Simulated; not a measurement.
**C₃F₈O: single points with varied inputs**

Aim: run C₃F₈O under a spread of inputs, and see what each costs and gives.

Method: the settings change from run to run; program: unnamed code, Gaussian basis.

### Step 1. The molecule

The structure was relaxed beforehand with PBE0-D4 in a triple-zeta def2 set.

SMILES `FC(F)(F)OC(F)(F)C(F)(F)F`, 12 atoms, charge 0, spin multiplicity 1.

Atoms are counted from 1 here; the program's logs count them from 0.

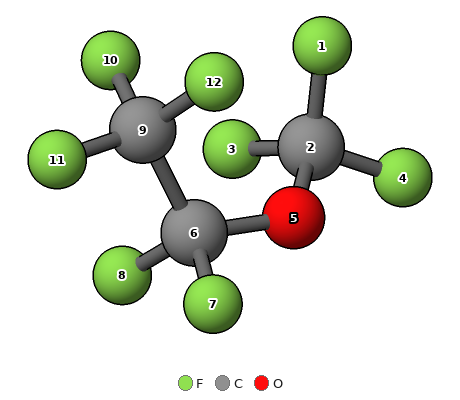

The structure; fluorine green, carbon grey, oxygen red; atoms are numbered from 1 in the order of the file.

### Step 2. wB97X-V/def2-SVPD

Input file in.yaml:

```yaml
crystal:
  periodic: [false, false, false]
  atoms:
    - {symbol: F, position_ang: [-0.603217, -0.643449, 1.914936]}
    - {symbol: C, position_ang: [-0.818022, 0.549587, 1.377225]}
    - {symbol: F, position_ang: [-1.957286, 0.505727, 0.705670]}
    - {symbol: F, position_ang: [-0.919059, 1.435378, 2.346765]}
    - {symbol: O, position_ang: [0.240483, 0.946262, 0.603705]}
    - {symbol: C, position_ang: [0.449710, 0.520110, -0.687813]}
    - {symbol: F, position_ang: [1.588102, 1.095976, -1.054090]}
    - {symbol: F, position_ang: [-0.520786, 0.935729, -1.501779]}
    - {symbol: C, position_ang: [0.615431, -1.017150, -0.871359]}
    - {symbol: F, position_ang: [-0.536071, -1.642029, -0.667135]}
    - {symbol: F, position_ang: [1.017430, -1.261449, -2.109640]}
    - {symbol: F, position_ang: [1.520383, -1.479695, -0.022585]}
basis:
  gaussian: {orbitals: def2-SVPD}
hamiltonian: {xc: {name: wB97X-V}}
output: {forces: true}
```

The run is started by

```
> dft run in.yaml --threads 4 --pin off --events-out ev --progress --plain --max-ram 41984MiB --backend cpu
```

Log, cut to the lines that bear on the results:

```text
Functional definition: wB97X-V
  name "wB97X-V"
  cite "Mardirossian & Head-Gordon, Phys. Chem. Chem. Phys. 16, 9904 (2014) doi:10.1039/C3CP54374A"
  cite "Becke, J. Chem. Phys. 107, 8554 (1997) doi:10.1063/1.475007"
  cite "Vydrov & Van Voorhis, J. Chem. Phys. 133, 244103 (2010) doi:10.1063/1.3521275"
[...]
      + integral(e_c_pw_opposite_spin*poly(b97_u_opposite, cos0, cos1)) + vv10(b, c)
2172 factors; their error is unknown
725 factors; integrals over basis functions are off by at most 1.4e-5 eV
[...]
mean field -26865.96279237 eV, -987.3059222158 hartree, gradient 3.1e-5 eV, S^2 0.000000; 0 other end points of the search recorded, 0 dependent functions left out
[...]
reference -26865.96278951 eV, -987.3059221110 hartree; 49, 49 occupied and 218, 218 virtual orbitals, 2172 factors
Total energy: -26865.96278951 eV, -987.3059221110 hartree
Atom 0 at    -0.603217    -0.643449     1.914936 Å, force     0.081648    -0.335084     0.090565 eV/Å
Atom 1 at    -0.818022     0.549587     1.377225 Å, force     0.102856     0.116448     0.055171 eV/Å
Atom 2 at    -1.957286     0.505727     0.705670 Å, force    -0.257189    -0.022797    -0.228853 eV/Å
Atom 3 at    -0.919059     1.435378     2.346765 Å, force    -0.064287     0.233435     0.289705 eV/Å
Atom 4 at     0.240483     0.946262     0.603705 Å, force     0.009087    -0.028667    -0.000783 eV/Å
Atom 5 at     0.449710     0.520110    -0.687813 Å, force     0.075866    -0.018418     0.082854 eV/Å
Atom 6 at     1.588102     1.095976    -1.054090 Å, force     0.315019     0.096193    -0.149546 eV/Å
Atom 7 at    -0.520786     0.935729    -1.501779 Å, force    -0.252486     0.059031    -0.166817 eV/Å
Atom 8 at     0.615431    -1.017150    -0.871359 Å, force    -0.006518     0.091674     0.015266 eV/Å
Atom 9 at    -0.536071    -1.642029    -0.667135 Å, force    -0.318830    -0.100208     0.081293 eV/Å
Atom 10 at     1.017430    -1.261449    -2.109640 Å, force     0.094845    -0.017983    -0.298040 eV/Å
Atom 11 at     1.520383    -1.479695    -0.022585 Å, force     0.219989    -0.073624     0.229186 eV/Å
Dipole moment:    -0.015753    -0.012620     0.006744 e Å
```

It took 16 s on 4 threads of AMD EPYC 7R13, shared host; peak memory 1.7 GiB.

Largest force 0.378 eV/Å, dipole 0.10 D.

### Step 3. r2SCAN0/def2-SVPD

Options: a grid of angular degree 23, a point charge of 2.00 e beside it, relativity set to none.

Changes to in.yaml since step 2:

```diff
@@ -16,4 +16,4 @@
 basis:
-  gaussian: {orbitals: def2-SVPD}
-hamiltonian: {xc: {name: wB97X-V}}
+  gaussian: {orbitals: def2-SVPD, final_grid: {core_spheres: 8, valence_spheres: 7, degree: 23}, point_charges: [{charge: 2.00, position_ang: [5.850, -0.009, -0.288]}]}
+hamiltonian: {xc: {name: r2SCAN0}, pseudopotentials: {relativity: none}}
 output: {forces: true}
```

The command is unchanged.

Log, cut to the lines that bear on the results:

```text
Functional definition: r2SCAN0
  name "r2SCAN0"
  cite "Bursch, Neugebauer, Ehlert & Grimme, J. Chem. Phys. 156, 134105 (2022) doi:10.1063/5.0086040"
  cite "Furness, Kaplan, Ning, Perdew & Sun, J. Phys. Chem. Lett. 11, 8208 (2020) doi:10.1021/acs.jpclett.0c02405"
  cite "Furness, Kaplan, Ning, Perdew & Sun, J. Phys. Chem. Lett. 11, 9248 (2020) doi:10.1021/acs.jpclett.0c03077"
  parent r2scan
[...]
2172 factors; their error is unknown
[...]
mean field -26859.16191630 eV, -987.0559946301 hartree, gradient 4.8e-5 eV, S^2 0.000000; 0 other end points of the search recorded, 0 dependent functions left out
[...]
reference -26859.16192992 eV, -987.0559951309 hartree; 49, 49 occupied and 218, 218 virtual orbitals, 2172 factors
Total energy: -26859.16192992 eV, -987.0559951309 hartree
Atom 0 at    -0.603217    -0.643449     1.914936 Å, force     0.159836     0.274776    -0.289776 eV/Å
[...]
Atom 2 at    -1.957286     0.505727     0.705670 Å, force     0.708724     0.010579     0.123485 eV/Å
Atom 3 at    -0.919059     1.435378     2.346765 Å, force     0.168558    -0.349753    -0.421621 eV/Å
Atom 4 at     0.240483     0.946262     0.603705 Å, force     0.404275    -0.325507    -0.659154 eV/Å
Atom 5 at     0.449710     0.520110    -0.687813 Å, force    -1.486437     0.182654     0.274068 eV/Å
Atom 6 at     1.588102     1.095976    -1.054090 Å, force     0.670996     0.084873    -0.151182 eV/Å
Atom 7 at    -0.520786     0.935729    -1.501779 Å, force     0.689686    -0.332680     0.410424 eV/Å
Atom 8 at     0.615431    -1.017150    -0.871359 Å, force    -1.453253    -0.239135    -0.406028 eV/Å
Atom 9 at    -0.536071    -1.642029    -0.667135 Å, force     0.825540     0.486742    -0.031939 eV/Å
Atom 10 at     1.017430    -1.261449    -2.109640 Å, force     0.176171     0.101121     0.308744 eV/Å
Atom 11 at     1.520383    -1.479695    -0.022585 Å, force     0.469274    -0.015244     0.145501 eV/Å
Dipole moment:    -0.413397    -0.012552     0.035066 e Å
```

It took 7 s on 4 threads of AMD EPYC 7R13, shared host; peak memory 1.3 GiB.

Largest force 1.528 eV/Å, dipole 1.99 D.

### Step 4. BHLYP/def2-TZVPP

Set apart from the defaults: atoms shaken by 0.15 Å, high accuracy.

Input file in.yaml:

```yaml
crystal:
  periodic: [false, false, false]
  atoms:
    - {symbol: F, position_ang: [-0.675872, -0.738051, 1.977689]}
    - {symbol: C, position_ang: [-0.615804, 0.374602, 1.505301]}
    - {symbol: F, position_ang: [-1.675443, 0.707719, 0.712679]}
    - {symbol: F, position_ang: [-0.924350, 1.398521, 2.073564]}
    - {symbol: O, position_ang: [0.199686, 1.021382, 0.521609]}
    - {symbol: C, position_ang: [0.299592, 0.577322, -0.502438]}
    - {symbol: F, position_ang: [1.490553, 0.883875, -0.968713]}
    - {symbol: F, position_ang: [-0.478545, 0.980606, -1.404619]}
    - {symbol: C, position_ang: [0.787245, -1.302846, -0.707342]}
    - {symbol: F, position_ang: [-0.805426, -1.542437, -0.711103]}
    - {symbol: F, position_ang: [1.075565, -1.176820, -2.195258]}
    - {symbol: F, position_ang: [1.362947, -1.607663, 0.023072]}
basis:
  gaussian: {orbitals: def2-TZVPP}
hamiltonian: {xc: {name: BHLYP}}
accuracy: high
output: {forces: true}
```

The run is started by

```
> dft run in.yaml --threads 4 --pin off --events-out ev --progress --plain --max-ram 41984MiB --backend cuda --devices 0, --max-vram 37GiB
```

Log, cut to the lines that bear on the results:

```text
Functional definition: BHLYP
  name "BHLYP"
  cite "Becke, J. Chem. Phys. 98, 1372 (1993) doi:10.1063/1.464304"
  cite "Becke, Phys. Rev. A 38, 3098 (1988) doi:10.1103/PhysRevA.38.3098"
  cite "Lee, Yang & Parr, Phys. Rev. B 37, 785 (1988) doi:10.1103/PhysRevB.37.785"
[...]
6680 factors; integrals over basis functions are off by at most 3.6e-8 eV
[...]
mean field -26878.04163807 eV, -987.7498116081 hartree, gradient 7.1e-8 eV, S^2 0.000000; 0 other end points of the search recorded, 0 dependent functions left out
[...]
reference -26878.04166435 eV, -987.7498125738 hartree; 49, 49 occupied and 323, 323 virtual orbitals, 6680 factors
Total energy: -26878.04166435 eV, -987.7498125738 hartree
Atom 0 at    -0.675872    -0.738051     1.977689 Å, force     1.753535    -2.994561     1.632653 eV/Å
Atom 1 at    -0.615804     0.374602     1.505301 Å, force    -5.041713     7.014919    -9.206780 eV/Å
Atom 2 at    -1.675443     0.707719     0.712679 Å, force    -7.144952    -6.916246    -5.576181 eV/Å
Atom 3 at    -0.924350     1.398521     2.073564 Å, force     3.509739     6.173388    14.139232 eV/Å
Atom 4 at     0.199686     1.021382     0.521609 Å, force     2.756761     3.610526    17.784124 eV/Å
Atom 5 at     0.299592     0.577322    -0.502438 Å, force     6.417130   -11.277672   -15.392679 eV/Å
Atom 6 at     1.490553     0.883875    -0.968713 Å, force     3.993796     2.151307    -1.348022 eV/Å
Atom 7 at    -0.478545     0.980606    -1.404619 Å, force    -3.290893     0.668041    -2.533403 eV/Å
Atom 8 at     0.787245    -1.302846    -0.707342 Å, force   -31.547078    23.221600   -33.204173 eV/Å
Atom 9 at    -0.805426    -1.542437    -0.711103 Å, force     3.166694    -2.592003     0.208646 eV/Å
Atom 10 at     1.075565    -1.176820    -2.195258 Å, force     0.259676    -2.561492     4.256024 eV/Å
Atom 11 at     1.362947    -1.607663     0.023072 Å, force    25.167305   -16.497807    29.240559 eV/Å
Dipole moment:     0.549933    -0.503738     1.010693 e Å
```

It took 7 s on 1 × H100 (card shared with other runs) with 4 threads of AMD EPYC 7R13, shared host; peak host memory 1.6 GiB.

Largest force 51.352 eV/Å, dipole 6.03 D.

### Step 5. HSE06/cc-pCVTZ

This run has charge +1, multiplicity 2, density fitting with cc-pVTZ-jkfit, a point charge of 0.50 e beside it.

Input file in.yaml:

```yaml
crystal:
  periodic: [false, false, false]
  atoms:
    - {symbol: F, position_ang: [-0.603217, -0.643449, 1.914936]}
    - {symbol: C, position_ang: [-0.818022, 0.549587, 1.377225]}
    - {symbol: F, position_ang: [-1.957286, 0.505727, 0.705670]}
    - {symbol: F, position_ang: [-0.919059, 1.435378, 2.346765]}
    - {symbol: O, position_ang: [0.240483, 0.946262, 0.603705]}
    - {symbol: C, position_ang: [0.449710, 0.520110, -0.687813]}
    - {symbol: F, position_ang: [1.588102, 1.095976, -1.054090]}
    - {symbol: F, position_ang: [-0.520786, 0.935729, -1.501779]}
    - {symbol: C, position_ang: [0.615431, -1.017150, -0.871359]}
    - {symbol: F, position_ang: [-0.536071, -1.642029, -0.667135]}
    - {symbol: F, position_ang: [1.017430, -1.261449, -2.109640]}
    - {symbol: F, position_ang: [1.520383, -1.479695, -0.022585]}
basis:
  gaussian: {orbitals: cc-pCVTZ, fitting: {mean_field: cc-pVTZ-jkfit}, point_charges: [{charge: 0.50, position_ang: [4.466, 0.737, -0.585]}]}
total_charge: 1
magnetization: {spin_polarized: true, initial_magnetization: 1}
hamiltonian: {xc: {name: HSE06}}
output: {forces: true}
```

Same command.

Log, cut to the lines that bear on the results:

```text
Functional definition: HSE06
  name "HSE06"
  cite "Heyd, Scuseria & Ernzerhof, J. Chem. Phys. 118, 8207 (2003) doi:10.1063/1.1564060"
  cite "Krukau, Vydrov, Izmaylov & Scuseria, J. Chem. Phys. 125, 224106 (2006) doi:10.1063/1.2404663"
  cite "Heyd & Scuseria, J. Chem. Phys. 120, 7274 (2004) doi:10.1063/1.1668634"
  cite "Ernzerhof & Perdew, J. Chem. Phys. 109, 3313 (1998) doi:10.1063/1.476928"
  cite "Perdew, Burke & Ernzerhof, Phys. Rev. Lett. 77, 3865 (1996) doi:10.1103/PhysRevLett.77.3865"
  parent pbe
[...]
  # The whole range is PBE's own exchange, as in plane waves. The composition of these papers is wPBEh.
[...]
948 factors; integrals over basis functions are off by at most 1.3e1 eV
948 factors; integrals over basis functions are off by at most 1.8e-7 eV
[...]
Atom 2 at    -1.957286     0.505727     0.705670 Å, force     1.023147     0.088261    -0.057578 eV/Å
Atom 3 at    -0.919059     1.435378     2.346765 Å, force     0.540807    -0.251502    -0.877253 eV/Å
Atom 4 at     0.240483     0.946262     0.603705 Å, force     1.485669    -1.028765    -0.621674 eV/Å
Atom 5 at     0.449710     0.520110    -0.687813 Å, force    -0.661828     5.248524    -1.321239 eV/Å
Atom 6 at     1.588102     1.095976    -1.054090 Å, force    -0.363376    -0.854365     0.136366 eV/Å
Atom 7 at    -0.520786     0.935729    -1.501779 Å, force     0.755171    -1.036268     0.626494 eV/Å
Atom 8 at     0.615431    -1.017150    -0.871359 Å, force     0.300061    -5.807988    -0.513735 eV/Å
Atom 9 at    -0.536071    -1.642029    -0.667135 Å, force     0.628377     1.245872     0.017205 eV/Å
Atom 10 at     1.017430    -1.261449    -2.109640 Å, force    -0.340785     1.195029     0.927296 eV/Å
Atom 11 at     1.520383    -1.479695    -0.022585 Å, force    -0.414562     0.954052    -0.304436 eV/Å
Dipole moment:    -0.016788     0.042607    -0.034037 e Å
```

Wall time 6.5 s (1 × H100 (card shared with other runs) with 4 threads of AMD EPYC 7R13, shared host); peak host memory 1.1 GiB.

Largest force 5.838 eV/Å, ⟨S²⟩ 0.755.

### Step 6. PBE0/cc-pVTZ

Options: a point charge of 1.00 e beside it, D3(BJ) dispersion, high accuracy.

Changes to in.yaml since step 5:

```diff
@@ -16,6 +16,5 @@
 basis:
-  gaussian: {orbitals: cc-pCVTZ, fitting: {mean_field: cc-pVTZ-jkfit}, point_charges: [{charge: 0.50, position_ang: [4.466, 0.737, -0.585]}]}
-total_charge: 1
-magnetization: {spin_polarized: true, initial_magnetization: 1}
-hamiltonian: {xc: {name: HSE06}}
+  gaussian: {orbitals: cc-pVTZ, point_charges: [{charge: 1.00, position_ang: [4.486, 0.733, 0.742]}]}
+hamiltonian: {xc: {name: PBE0}, dispersion: d3bj}
+accuracy: high
 output: {forces: true}
```

Same command.

Log, cut to the lines that bear on the results:

```text
Functional definition: PBE0
  name "PBE0"
  cite "Adamo & Barone, J. Chem. Phys. 110, 6158 (1999) doi:10.1063/1.478522"
  cite "Perdew, Burke & Ernzerhof, Phys. Rev. Lett. 77, 3865 (1996) doi:10.1103/PhysRevLett.77.3865"
  parent pbe
[...]
6574 factors; integrals over basis functions are off by at most 6.5e-9 eV
[...]
mean field -26877.53200471 eV, -987.7310829275 hartree, gradient 9.8e-8 eV, S^2 0.000000; 0 other end points of the search recorded, 0 dependent functions left out
[...]
reference -26877.53200632 eV, -987.7310829866 hartree; 49, 49 occupied and 311, 311 virtual orbitals, 6574 factors
Total energy: -26877.74543933 eV, -987.7389265050 hartree
Atom 0 at    -0.603217    -0.643449     1.914936 Å, force     0.144965     0.040044    -0.078762 eV/Å
Atom 1 at    -0.818022     0.549587     1.377225 Å, force    -0.925241    -0.081023     0.349344 eV/Å
Atom 2 at    -1.957286     0.505727     0.705670 Å, force     0.318260     0.017923     0.025822 eV/Å
Atom 3 at    -0.919059     1.435378     2.346765 Å, force     0.135393    -0.050827    -0.112136 eV/Å
Atom 4 at     0.240483     0.946262     0.603705 Å, force     0.528968     0.065239    -0.211350 eV/Å
Atom 5 at     0.449710     0.520110    -0.687813 Å, force    -1.141672    -0.216151    -0.093487 eV/Å
Atom 6 at     1.588102     1.095976    -1.054090 Å, force     0.639921     0.223506    -0.040933 eV/Å
Atom 7 at    -0.520786     0.935729    -1.501779 Å, force     0.369913    -0.118935     0.214671 eV/Å
Atom 8 at     0.615431    -1.017150    -0.871359 Å, force    -0.843937    -0.137774    -0.488623 eV/Å
Atom 9 at    -0.536071    -1.642029    -0.667135 Å, force     0.338184     0.216997     0.029125 eV/Å
Atom 10 at     1.017430    -1.261449    -2.109640 Å, force     0.094631     0.076291     0.154827 eV/Å
Atom 11 at     1.520383    -1.479695    -0.022585 Å, force     0.418612    -0.036271     0.286969 eV/Å
Dipole moment:    -0.257593    -0.049290    -0.030631 e Å
```

Run time: 7.5 s. Hardware: 1 × H100 (card shared with other runs) with 4 threads of AMD EPYC 7R13, shared host; peak host memory 1.6 GiB.

Largest force 1.166 eV/Å, dipole 1.27 D.

### Step 7. B97M-V/def2-SVP

Set apart from the defaults: unrestricted orbitals.

Changes to in.yaml since step 6:

```diff
@@ -16,5 +16,5 @@
 basis:
-  gaussian: {orbitals: cc-pVTZ, point_charges: [{charge: 1.00, position_ang: [4.486, 0.733, 0.742]}]}
-hamiltonian: {xc: {name: PBE0}, dispersion: d3bj}
-accuracy: high
+  gaussian: {orbitals: def2-SVP}
+magnetization: {spin_polarized: true, initial_magnetization: 0}
+hamiltonian: {xc: {name: B97M-V}}
 output: {forces: true}
```

The run is started by

```
> dft run in.yaml --threads 4 --pin off --events-out ev --progress --plain --max-ram 41984MiB --backend cpu
```

Log, cut to the lines that bear on the results:

```text
Functional definition: B97M-V
  name "B97M-V"
  cite "Mardirossian & Head-Gordon, J. Chem. Phys. 142, 074111 (2015) doi:10.1063/1.4907719"
  cite "Becke, J. Chem. Phys. 107, 8554 (1997) doi:10.1063/1.475007"
  cite "Vydrov & Van Voorhis, J. Chem. Phys. 133, 244103 (2010) doi:10.1063/1.3521275"
  # Of w^i u^j: cxij and so on, Table III.
[...]
  gx(w, u) = cx00 + cx01*u + cx02*u^2 + (cx10 + cx11*u)*w
  gss(w, u) = css00 + css02*u^2 + css10*w + (css32*w^3 + css42*w^4)*u^2
  gos(w, u) = cos00 + cos01*u + cos03*u^3 + cos10*w + cos32*w^3*u^2
[...]
      + integral(e_c_pw_mod_opposite_spin*gos(b97_w_opposite, b97_u_opposite)) + vv10(b, c)
1801 factors; their error is unknown
[...]
mean field -26863.22830073 eV, -987.2054315016 hartree, gradient 6.8e-5 eV, S^2 0.000000; 0 other end points of the search recorded, 0 dependent functions left out
[...]
Atom 2 at    -1.957286     0.505727     0.705670 Å, force     0.142105    -0.027764    -0.052443 eV/Å
Atom 3 at    -0.919059     1.435378     2.346765 Å, force     0.024213    -0.099582    -0.119562 eV/Å
Atom 4 at     0.240483     0.946262     0.603705 Å, force    -0.103868    -0.107212     0.020630 eV/Å
Atom 5 at     0.449710     0.520110    -0.687813 Å, force     0.120596    -0.383457    -0.104089 eV/Å
Atom 6 at     1.588102     1.095976    -1.054090 Å, force    -0.061622    -0.068229     0.019242 eV/Å
Atom 7 at    -0.520786     0.935729    -1.501779 Å, force    -0.025844    -0.060910     0.091340 eV/Å
Atom 8 at     0.615431    -1.017150    -0.871359 Å, force     0.022646     0.376283     0.053616 eV/Å
Atom 9 at    -0.536071    -1.642029    -0.667135 Å, force    -0.024364     0.095777     0.056139 eV/Å
Atom 10 at     1.017430    -1.261449    -2.109640 Å, force    -0.027416     0.061138     0.068149 eV/Å
Atom 11 at     1.520383    -1.479695    -0.022585 Å, force    -0.072367     0.070825    -0.014102 eV/Å
Dipole moment:    -0.020467    -0.022173    -0.003522 e Å
```

It took 12 s on 4 threads of AMD EPYC 7R13, shared host; peak memory 0.59 GiB.

Largest force 0.415 eV/Å, dipole 0.15 D, ⟨S²⟩ 0.000.

### Step 8. B3LYP5/def2-mTZVP

Options: a grid of angular degree 23, a point charge of 1.00 e beside it.

Changes to in.yaml since step 7:

```diff
@@ -16,5 +16,4 @@
 basis:
-  gaussian: {orbitals: def2-SVP}
-magnetization: {spin_polarized: true, initial_magnetization: 0}
-hamiltonian: {xc: {name: B97M-V}}
+  gaussian: {orbitals: def2-mTZVP, final_grid: {core_spheres: 8, valence_spheres: 7, degree: 23}, point_charges: [{charge: 1.00, position_ang: [4.145, 0.941, -0.598]}]}
+hamiltonian: {xc: {name: B3LYP5}}
 output: {forces: true}
```

The command is unchanged.

Log, cut to the lines that bear on the results:

```text
Functional definition: B3LYP5
  name "B3LYP5"
  cite "Stephens, Devlin, Chabalowski & Frisch, J. Phys. Chem. 98, 11623 (1994) doi:10.1021/j100096a001"
  cite "Becke, Phys. Rev. A 38, 3098 (1988) doi:10.1103/PhysRevA.38.3098"
  cite "Lee, Yang & Parr, Phys. Rev. B 37, 785 (1988) doi:10.1103/PhysRevB.37.785"
  cite "Vosko, Wilk & Nusair, Can. J. Phys. 58, 1200 (1980) doi:10.1139/p80-159"
[...]
1848 factors; their error is unknown
[...]
mean field -26893.63740184 eV, -988.3229453553 hartree, gradient 4.1e-5 eV, S^2 0.000000; 0 other end points of the search recorded, 0 dependent functions left out
[...]
reference -26893.63759598 eV, -988.3229524900 hartree; 49, 49 occupied and 184, 184 virtual orbitals, 1848 factors
Total energy: -26893.63759598 eV, -988.3229524900 hartree
Atom 0 at    -0.603217    -0.643449     1.914936 Å, force     0.254927    -0.540996     0.166528 eV/Å
[...]
Atom 2 at    -1.957286     0.505727     0.705670 Å, force    -0.319579     0.011762    -0.374190 eV/Å
Atom 3 at    -0.919059     1.435378     2.346765 Å, force     0.081408     0.416820     0.351292 eV/Å
Atom 4 at     0.240483     0.946262     0.603705 Å, force     0.954021     0.283537    -0.451450 eV/Å
Atom 5 at     0.449710     0.520110    -0.687813 Å, force    -1.897158    -0.690721     0.598802 eV/Å
Atom 6 at     1.588102     1.095976    -1.054090 Å, force     1.898982     0.789748    -0.449892 eV/Å
Atom 7 at    -0.520786     0.935729    -1.501779 Å, force     0.032073     0.142754    -0.251550 eV/Å
Atom 8 at     0.615431    -1.017150    -0.871359 Å, force    -0.933329    -0.076546    -0.201096 eV/Å
Atom 9 at    -0.536071    -1.642029    -0.667135 Å, force    -0.184700    -0.026496     0.087016 eV/Å
Atom 10 at     1.017430    -1.261449    -2.109640 Å, force     0.385600    -0.051718    -0.642727 eV/Å
Atom 11 at     1.520383    -1.479695    -0.022585 Å, force     0.864414    -0.202445     0.601178 eV/Å
Dipole moment:    -0.353253    -0.084719     0.064959 e Å
```

Run time: 4.4 s. Hardware: 4 threads of AMD EPYC 7R13, shared host; peak memory 0.98 GiB.

Largest force 2.106 eV/Å, dipole 1.77 D.

(Part 1 of 2 ends here.)
